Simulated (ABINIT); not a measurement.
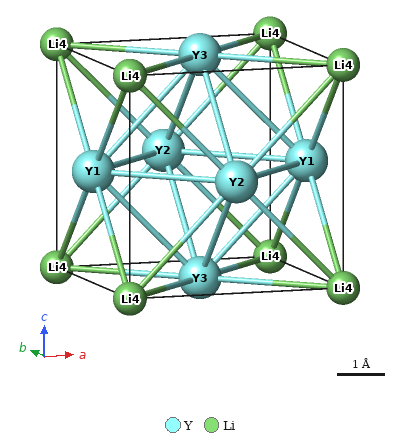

Figure 1. The structure as given in the input (ball-and-stick view of the cell of the calculation, seen slightly off an axis; atoms are numbered from 1 in the order of the input). An atom can appear more than once, as a periodic image. Near neighbours in the periodic cell (some may lie outside the picture): Y has 4 Li at 3.43 Å and 8 Y at 3.43 Å; Li has 12 Y at 3.43 Å.

LiY3: phonon calculation (part 1 of 2)

System: LiY3 (Pm-3m, 4 atoms in the cell).
Method: Kohn-Sham DFT of a periodic cell, LDA, JTH PAW LDA v2.0, no spin polarisation (ABINIT 10.8.3).

The structure derives from a Materials Project entry. The geometry was changed: volume scaled by 0.96.

## The input
```
# Datasets
ndtset 2

# Pseudopotentials
pp_dirpath "./"
pseudos "Y.LDA_PW-JTH.xml, Li.LDA_PW-JTH.xml"

# Structure
acell 3*1.0
rprim
     9.1712496725     0.0000000000     0.0000000000
     0.0000000000     9.1712496725     0.0000000000
     0.0000000000     0.0000000000     9.1712496725
ntypat 2
znucl 39 3
natom 4
typat 1 1 1 2
chkprim 0
chksymtnons 0
tolsym 1.0e-6
xred
            0.0            1/2            1/2
            1/2            0.0            1/2
            1/2            1/2            0.0
            0.0            0.0            0.0

# Plane-wave basis
ecut 13.0
pawecutdg 26.0

# k points
ngkpt 8 8 8
nshiftk 1
shiftk 0.0 0.0 0.0

# Exchange and correlation
ixc 7

# Bands and occupations
nband 26
occopt 7
tsmear 0.2 eV

# SCF cycle
nstep 80

# Output
prteig 0
prtebands 0
prtwf 0
prtden 0
prtpot 0

# Dataset 1: ground state
kptopt1 1
tolvrs1 1.0e-11
prtwf1 1
tolwfr1 1.0e-14
nbdbuf1 4
nline1 6

# Dataset 2: response at q = 0 to atomic displacements
rfphon2 1
rfatpol2 1 4
rfdir2 1 1 1
getwfk2 1
kptopt2 2
nqpt2 1
qpt2 0.0 0.0 0.0
tolvrs2 1.0e-8
```

## File mrgddb.in
```
merged_DDB
LiY3
2
runo_DS1_DDB
runo_DS2_DDB
```

## File anaddb.abi
```
ddb_filepath "merged_DDB"
output_file "anaddb.abo"
outdata_prefix "ana"
asr 1
chneut 0
dipdip 0
dieflag 0
enunit 0
eivec 0
nph1l 1
qph1l 0.0 0.0 0.0 1.0
```

Launched with:
```bash
abinit run.abi > log 2>&1
mrgddb < mrgddb.in > mrgddb.log 2>&1
anaddb anaddb.abi > anaddb.log 2>&1
```

## The program's output
```
.Version 10.8.3 of ABINIT
 DATASET    1 : space group Pm -3 m (#221); Bravais cP (primitive cubic)
================================================================================
 Values of the parameters that define the memory need for DATASET  1.
     intxc =       0    ionmov =       0      iscf =      17    lmnmax =      18
     lnmax =       6     mgfft =      30  mpssoang =       3    mqgrid =    3001
     natom =       4  nloc_mem =       2    nspden =       1   nspinor =       1
    nsppol =       1      nsym =      48    n1xccc =       1    ntypat =       2
    occopt =       7   xclevel =       1
       mpw =        1751          nfft =       27000          nkpt =          35
 PAW method is used; the additional fine FFT grid is defined by:
   mgfftf=        45    nfftf =     91125
================================================================================
================================================================================

 DATASET    2 : space group Pm -3 m (#221); Bravais cP (primitive cubic)
================================================================================
 Values of the parameters that define the memory need for DATASET  2 (RF).
     intxc =       0      iscf =       7    lmnmax =      18     lnmax =       6
     mgfft =      30  mpssoang =       3    mqgrid =    3001     natom =       4
  nloc_mem =       2    nspden =       1   nspinor =       1    nsppol =       1
      nsym =      48    n1xccc =       1    ntypat =       2    occopt =       7
   xclevel =       1
      nfft =       27000          nkpt =         260
================================================================================
================================================================================

--------------------------------------------------------------------------------
------------- Echo of variables that govern the present computation ------------
--------------------------------------------------------------------------------
 -outvars: echo values of preprocessed input variables --------
            acell      1.0000000000E+00  1.0000000000E+00  1.0000000000E+00 Bohr
              amu      8.89058500E+01  6.94100000E+00
          chkprim           0
      chksymtnons           0
             ecut      1.30000000E+01 Hartree
           getwfk1          0
           getwfk2          1
             iscf1         17
             iscf2          7
                       outvar_i_n : Printing only first  50 k-points.
              ixc           7
           jdtset        1    2
                       outvar_i_n : Printing only first  50 k-points.
           kptopt1          1
           kptopt2          2
         kptrlatt        8    0    0      0    8    0      0    0    8
          kptrlen      7.33699974E+01
            natom           4
            nband1         26
            nband2         26
           nbdbuf1          4
           nbdbuf2          2
           ndtset           2
            ngfft          30      30      30
          ngfftdg          45      45      45
             nkpt1         35
             nkpt2        260
            nline1          6
            nline2          4
             nqpt1          0
             nqpt2          1
            nstep          80
             nsym          48
           ntypat           2
                       prtocc : prtvol=0, do not print more k-points.
           occopt           7
        optdriver1          0
        optdriver2          1
        pawecutdg      2.60000000E+01 Hartree
           prtden           0
        prtebands           0
           prteig           0
            prtwf1          1
            prtwf2          0
           rfphon1          0
           rfphon2          1
            rprim      9.1712496725E+00  0.0000000000E+00  0.0000000000E+00
                       0.0000000000E+00  9.1712496725E+00  0.0000000000E+00
                       0.0000000000E+00  0.0000000000E+00  9.1712496725E+00
          spgroup         221
           tolsym      1.00000000E-06
           tolvrs1     1.00000000E-11
           tolvrs2     1.00000000E-08
           tolwfr1     1.00000000E-14
           tolwfr2     0.00000000E+00
           tsmear      7.34986444E-03 Hartree
            typat      1  1  1  2
           useylm           1
                       outvars : Printing only first  50 k-points.
           xangst      0.0000000000E+00  2.4266081594E+00  2.4266081594E+00
                       2.4266081594E+00  0.0000000000E+00  2.4266081594E+00
                       2.4266081594E+00  2.4266081594E+00  0.0000000000E+00
                       0.0000000000E+00  0.0000000000E+00  0.0000000000E+00
            xcart      0.0000000000E+00  4.5856248363E+00  4.5856248363E+00
                       4.5856248363E+00  0.0000000000E+00  4.5856248363E+00
                       4.5856248363E+00  4.5856248363E+00  0.0000000000E+00
                       0.0000000000E+00  0.0000000000E+00  0.0000000000E+00
             xred      0.0000000000E+00  5.0000000000E-01  5.0000000000E-01
                       5.0000000000E-01  0.0000000000E+00  5.0000000000E-01
                       5.0000000000E-01  5.0000000000E-01  0.0000000000E+00
                       0.0000000000E+00  0.0000000000E+00  0.0000000000E+00
            znucl       39.00000    3.00000

================================================================================

 chkinp: Checking input parameters for consistency, jdtset=   1.

 chkinp: Checking input parameters for consistency, jdtset=   2.

================================================================================
== DATASET  1 ==================================================================

--- !DatasetInfo
iteration_state: {dtset: 1, }
dimensions: {natom: 4, nkpt: 35, mband: 26, nsppol: 1, nspinor: 1, nspden: 1, mpw: 1751, }
cutoff_energies: {ecut:  13.0, pawecutdg:  26.0, }
electrons: {nelect:   3.60000000E+01, charge:   0.00000000E+00, occopt:   7.00000000E+00, tsmear:   7.34986444E-03, }
meta: {optdriver: 0, ionmov: 0, optcell: 0, iscf: 17, paral_kgb: 0, }
...

 Exchange-correlation functional for the present dataset will be:
  LDA: Perdew-Wang 92 LSD fit to Ceperley-Alder data - ixc=7
  J.P.Perdew and Y.Wang, PRB 45, 13244 (1992)

 Real(R)+Recip(G) space primitive vectors, cartesian coordinates (Bohr,Bohr^-1):
 R(1)=  9.1712497  0.0000000  0.0000000  G(1)=  0.1090364  0.0000000  0.0000000
 R(2)=  0.0000000  9.1712497  0.0000000  G(2)=  0.0000000  0.1090364  0.0000000
 R(3)=  0.0000000  0.0000000  9.1712497  G(3)=  0.0000000  0.0000000  0.1090364
 Unit cell volume ucvol=  7.7141051E+02 bohr^3
 Angles (23,13,12)=  9.00000000E+01  9.00000000E+01  9.00000000E+01 degrees

 Coarse grid specifications (used for wave-functions):

 getcut: wavevector=  0.0000  0.0000  0.0000  ngfft=  30  30  30
         ecut(hartree)=     13.000   => boxcut(ratio)=   2.01538

 Fine grid specifications (used for densities):

 getcut: wavevector=  0.0000  0.0000  0.0000  ngfft=  45  45  45
         ecut(hartree)=     26.000   => boxcut(ratio)=   2.09013

--- Pseudopotential description ------------------------------------------------
- pspini: atom type   1  psp file is ./Y.LDA_PW-JTH.xml
 Pseudopotential format is: paw10
 basis_size (lnmax)=  6 (lmn_size= 18), orbitals=   0   0   1   1   2   2
 Spheres core radius: rc_sph= 2.22006614
 Shapefunction is BESSEL type: shapef(r,l)=aa(1,l)*jl(q(1,l)*r)+aa(2,l)*jl(q(2,l)*r)
 Radius for shape functions =  1.86063522
 Compensation charge density is not taken into account in XC energy/potential

- pspini: atom type   2  psp file is ./Li.LDA_PW-JTH.xml
 Pseudopotential format is: paw10
 basis_size (lnmax)=  5 (lmn_size=  9), orbitals=   0   0   0   1   1
 Spheres core radius: rc_sph= 1.60264751
 Shapefunction is BESSEL type: shapef(r,l)=aa(1,l)*jl(q(1,l)*r)+aa(2,l)*jl(q(2,l)*r)
 Radius for shape functions =  1.30023672
 Compensation charge density is not taken into account in XC energy/potential

   1.83416434E+03                                ecore*ucvol(ha*bohr**3)
--------------------------------------------------------------------------------

================================================================================

--- !BeginCycle
iteration_state: {dtset: 1, }
solver: {iscf: 17, nstep: 80, nline: 6, wfoptalg: 10, }
tolerances: {tolwfr: 1.00E-14, tolvrs: 1.00E-11, }
...

     iter   Etot(hartree)      deltaE(h)  residm     nres2
 ETOT  1  -123.26693901025    -1.233E+02 8.397E-01 4.651E+00
 ETOT  2  -123.96058952854    -6.937E-01 5.375E-04 1.896E+00
 ETOT  3  -123.95845515297     2.134E-03 6.792E-06 6.067E-01
 ETOT  4  -123.95707576897     1.379E-03 1.183E-05 1.740E-03
 ETOT  5  -123.95708767649    -1.191E-05 1.494E-07 1.999E-03
 ETOT  6  -123.95708293890     4.738E-06 3.681E-08 2.265E-04
 ETOT  7  -123.95708251045     4.285E-07 1.171E-08 1.474E-05
 ETOT  8  -123.95708247020     4.026E-08 2.064E-10 1.926E-06
 ETOT  9  -123.95708246652     3.679E-09 3.431E-11 7.569E-08
 ETOT 10  -123.95708246640     1.164E-10 1.127E-12 3.151E-10
 ETOT 11  -123.95708246640    -5.826E-13 9.025E-14 2.392E-11
 ETOT 12  -123.95708246640     0.000E+00 9.976E-15 5.487E-13

 At SCF step   12  max residual=  9.98E-15 < tolwfr=  1.00E-14 AND nres2   =  5.49E-13 < tolvrs=  1.00E-11 =>converged.

 Cartesian components of stress tensor (hartree/bohr^3)
  sigma(1 1)=  8.96171171E-05  sigma(3 2)=  0.00000000E+00
  sigma(2 2)=  8.96171171E-05  sigma(3 1)=  0.00000000E+00
  sigma(3 3)=  8.96171171E-05  sigma(2 1)=  0.00000000E+00

--- !ResultsGS
iteration_state: {dtset: 1, }
comment   : Summary of ground state results
lattice_vectors:
- [  9.1712497,   0.0000000,   0.0000000, ]
- [  0.0000000,   9.1712497,   0.0000000, ]
- [  0.0000000,   0.0000000,   9.1712497, ]
lattice_lengths: [   9.17125,    9.17125,    9.17125, ]
lattice_angles: [ 90.000,  90.000,  90.000, ] # degrees, (23, 13, 12)
lattice_volume:   7.7141051E+02
convergence: {deltae:  0.000E+00, res2:  5.487E-13, residm:  9.976E-15, diffor: null, }
etotal    :  -1.23957082E+02
entropy   :   0.00000000E+00
fermie    :   2.29921848E-01
cartesian_stress_tensor: # hartree/bohr^3
- [  8.96171171E-05,   0.00000000E+00,   0.00000000E+00, ]
- [  0.00000000E+00,   8.96171171E-05,   0.00000000E+00, ]
- [  0.00000000E+00,   0.00000000E+00,   8.96171171E-05, ]
pressure_GPa:  -2.6366E+00
xred      :
- [  0.0000E+00,   5.0000E-01,   5.0000E-01,  Y]
- [  5.0000E-01,   0.0000E+00,   5.0000E-01,  Y]
- [  5.0000E-01,   5.0000E-01,   0.0000E+00,  Y]
- [  0.0000E+00,   0.0000E+00,   0.0000E+00, Li]
cartesian_forces: # hartree/bohr
- [ -0.00000000E+00,  -0.00000000E+00,  -0.00000000E+00, ]
- [ -0.00000000E+00,  -0.00000000E+00,  -0.00000000E+00, ]
- [ -0.00000000E+00,  -0.00000000E+00,  -0.00000000E+00, ]
- [ -0.00000000E+00,  -0.00000000E+00,  -0.00000000E+00, ]
force_length_stats: {min:   0.00000000E+00, max:   0.00000000E+00, mean:   0.00000000E+00, }
...

 Integrated electronic density in atomic spheres:
 ------------------------------------------------
 Atom  Sphere_radius  Integrated_density
    1        2.22007          8.09745184
    2        2.22007          8.09745184
    3        2.22007          8.09745184
    4        1.60265          2.06630416

================================================================================

 ----iterations are completed or convergence reached----

 Mean square residual over all n,k,spin=   55.628E-16; max=  99.762E-16
 reduced coordinates (array xred) for    4 atoms
       0.000000000000      0.500000000000      0.500000000000
       0.500000000000      0.000000000000      0.500000000000
       0.500000000000      0.500000000000      0.000000000000
       0.000000000000      0.000000000000      0.000000000000
 rms dE/dt=  0.0000E+00; max dE/dt=  0.0000E+00; dE/dt below (all hartree)
    1       0.000000000000      0.000000000000      0.000000000000
    2       0.000000000000      0.000000000000      0.000000000000
    3       0.000000000000      0.000000000000      0.000000000000
    4       0.000000000000      0.000000000000      0.000000000000

 cartesian coordinates (angstrom) at end:
    1      0.00000000000000     2.42660815944806     2.42660815944806
    2      2.42660815944806     0.00000000000000     2.42660815944806
    3      2.42660815944806     2.42660815944806     0.00000000000000
    4      0.00000000000000     0.00000000000000     0.00000000000000

 cartesian forces (hartree/bohr) at end:
    1     -0.00000000000000    -0.00000000000000    -0.00000000000000
    2     -0.00000000000000    -0.00000000000000    -0.00000000000000
    3     -0.00000000000000    -0.00000000000000    -0.00000000000000
    4     -0.00000000000000    -0.00000000000000    -0.00000000000000
 frms,max,avg= 0.0000000E+00 0.0000000E+00   0.000E+00  0.000E+00  0.000E+00 h/b

 cartesian forces (eV/Angstrom) at end:
    1     -0.00000000000000    -0.00000000000000    -0.00000000000000
    2     -0.00000000000000    -0.00000000000000    -0.00000000000000
    3     -0.00000000000000    -0.00000000000000    -0.00000000000000
    4     -0.00000000000000    -0.00000000000000    -0.00000000000000
 frms,max,avg= 0.0000000E+00 0.0000000E+00   0.000E+00  0.000E+00  0.000E+00 e/A
 length scales=  1.000000000000  1.000000000000  1.000000000000 bohr
              =  0.529177210544  0.529177210544  0.529177210544 angstroms
 Fermi (or HOMO) energy (hartree) =   0.22992   Average Vxc (hartree)=  -0.34766
 Eigenvalues (hartree) for nkpt=  35  k points:
 kpt#   1, nband= 26, wtk=  0.00195, kpt=  0.0000  0.0000  0.0000 (reduced coord)
  -1.40822   -1.33412   -1.32999   -1.32999   -0.60971   -0.60971   -0.60971   -0.59656
  -0.59656   -0.59656   -0.58884   -0.58884   -0.58884    0.06446    0.15594    0.20166
   0.20166    0.21499    0.21499    0.21499    0.30701    0.30701    0.30701    0.34515
   0.34515    0.34515
      occupation numbers for kpt#   1
   2.00000    2.00000    2.00000    2.00000    2.00000    2.00000    2.00000    2.00000
   2.00000    2.00000    2.00000    2.00000    2.00000    2.00000    2.00000    2.00000
   2.00000    1.99594    1.99594    1.99594    0.00000    0.00000    0.00000    0.00000
   0.00000    0.00000
 prteigrs : prtvol=0 or 1, do not print more k-points.

--- !EnergyTerms
iteration_state     : {dtset: 1, }
comment             : Components of total free energy in Hartree
kinetic             :  3.37848790298539E+01
hartree             :  2.46287929760180E+01
xc                  : -2.42064929598346E+01
Ewald energy        : -8.68869900190699E+01
psp_core            :  2.37767612575793E+00
local_psp           : -9.95666321804942E+01
PAW spherical_terms :  2.59168677939224E+01
internal            : -1.23951899233847E+02
'-kT*entropy'       : -5.18351648385251E-03
total_energy        : -1.23957082750330E+02
total_energy_eV     : -3.37304405664427E+03
...

--- !EnergyTermsDC
iteration_state     : {dtset: 1, }
comment             : '"Double-counting" decomposition of free energy'
band_energy         : -1.97354364863949E+01
Ewald energy        : -8.68869900190699E+01
psp_core            :  2.37767612575793E+00
xc_dc               : -2.57452985414292E+01
PAW spherical_terms :  6.03814997121803E+00
internal            : -1.23951898949918E+02
'-kT*entropy'       : -5.18351648385251E-03
total_energy_dc     : -1.23957082466402E+02
total_energy_dc_eV  : -3.37304404891818E+03
...

--- !EnergyTermsWithPAWCore
iteration_state     : {dtset: 1, }
comment             : 'Components of total free energy, including PAW core contributions'
Total energy        : -1.01521070328047E+04
Total energy DC     : -1.01521070325207E+04
Total energy (eV)   : -2.76252905680187E+05
Total energy DC (eV): -2.76252905672461E+05
...

 Cartesian components of stress tensor (hartree/bohr^3)
  sigma(1 1)=  8.96171171E-05  sigma(3 2)=  0.00000000E+00
  sigma(2 2)=  8.96171171E-05  sigma(3 1)=  0.00000000E+00
  sigma(3 3)=  8.96171171E-05  sigma(2 1)=  0.00000000E+00

-Cartesian components of stress tensor (GPa)         [Pressure= -2.6366E+00 GPa]
- sigma(1 1)=  2.63662661E+00  sigma(3 2)=  0.00000000E+00
- sigma(2 2)=  2.63662661E+00  sigma(3 1)=  0.00000000E+00
- sigma(3 3)=  2.63662661E+00  sigma(2 1)=  0.00000000E+00
```

The LDA phonon run behind this took 8.5 min on one thread of Arm Neoverse V2. The host was shared, so the time is rough.
